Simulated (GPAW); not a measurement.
Two runs for the S K edge of atom 2 in NaYS2 (R-3m). Run A: GPAW, LDA, full core hole (charged cell), 12-atom cell with 6.9 Å between holes, 3×3×3 k points, dipole transitions, Gaussian full width 0.9 eV up to 4 eV, rising linearly to 3.5 eV at 25 eV. Run B differs in one choice.

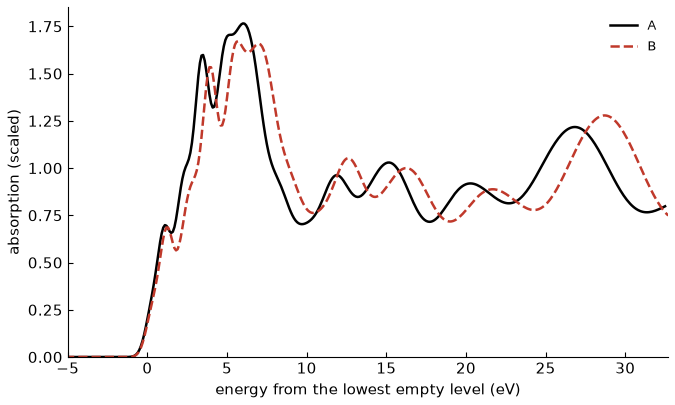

Energy from the lowest empty level; intensity scaled to a mean of 1 over the first 20 eV.

What was changed?
a) the k mesh of the field
b) the broadening
c) the volume of the cell
d) the size of the supercell

(c): run B changes the volume scale from 1 to 0.91. Against the first run the r.m.s. difference is 16 %. A shift of +0.6 eV leaves 8 %. The highest intensity below 16 eV goes from 6.0 eV (1.77) to 5.7 eV (1.67). Other settings could leave a like mark; this is the one that was changed.

Wall times of the underlying runs (GPAW, LDA, NaYS2, cutoff 500 eV), all on 2 MPI ranks of Arm Neoverse V1, shared host:

| run | atoms | k-mesh | spectrum's k-mesh | empty bands | core hole | wall time |
| --- | --- | --- | --- | --- | --- | --- |
| SCF | 4 | 7×7×7 | – | – | – | 2.4 min |
| core-level spectrum | 12 | 2×2×2 | 3×3×3 | 178 | FCH | 7.7 min |
| core-level spectrum | 12 | 2×2×2 | 3×3×3 | 164 | FCH | 6.7 min |

[Hosts, paths, dates, database ids (printed as entryN), source tags and the programs' standing remarks are cut or masked in the printed files.]

[Lists of maxima count a maximum above −3 eV only where it reaches 4 % of the highest in the window and stands out from its surroundings by 2 % of it (1.5 % where it reaches 55 %); shoulders and weaker maxima are passed over, and of the rest the first, up to two pre-edge ones and the few strongest are named.]
